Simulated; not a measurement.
# TlBr: infrared lines

TlBr in the cubic space group Pm3̄m, with a = 4.052 Å. Zone-centre modes computed with PBE by linear response (a plane-wave cutoff of 420 eV and 8 × 8 × 8 k-points), at the computed lattice constants. Each line is drawn with a width of 4 cm⁻¹, chosen for the plot; the lines are those of transverse modes, and the longitudinal ones of polar modes lie higher.

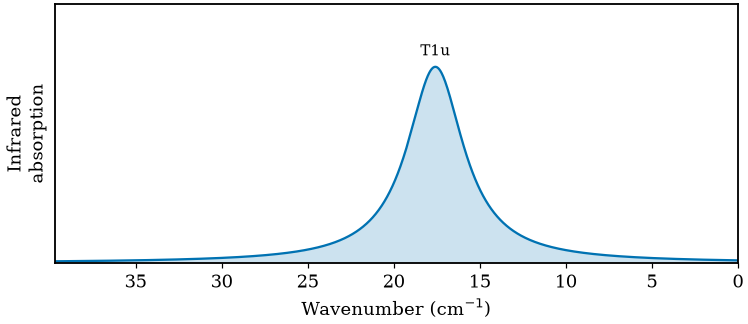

With two atoms in the primitive cell there are 3 optical modes. The two transverse ones lie at 17.6 cm⁻¹; the longitudinal one is lifted by its electric field. So soft a polar mode, at 18 cm⁻¹, depends strongly on volume and functional: the crystal is close to becoming ferroelectric. The vibrations raise the dielectric constant from 5.69 (electrons alone) to 181.6. By the Lyddane–Sachs–Teller relation the longitudinal partner of the single infrared mode then lies at 99 cm⁻¹. Away from the zone centre this structure has imaginary frequencies with PBE, so it isn't stable at this level.

The lowest polar modes of TlBr at the zone centre depend strongly on volume, functional and k-points, so their values here are no measure of the real ones.

Measured cost: 13 s on 4 threads of Arm Neoverse V1, shared host (DFPT phonons, PBE, TlBr, 2 atoms, k-mesh 8×8×8, cutoff 420 eV).
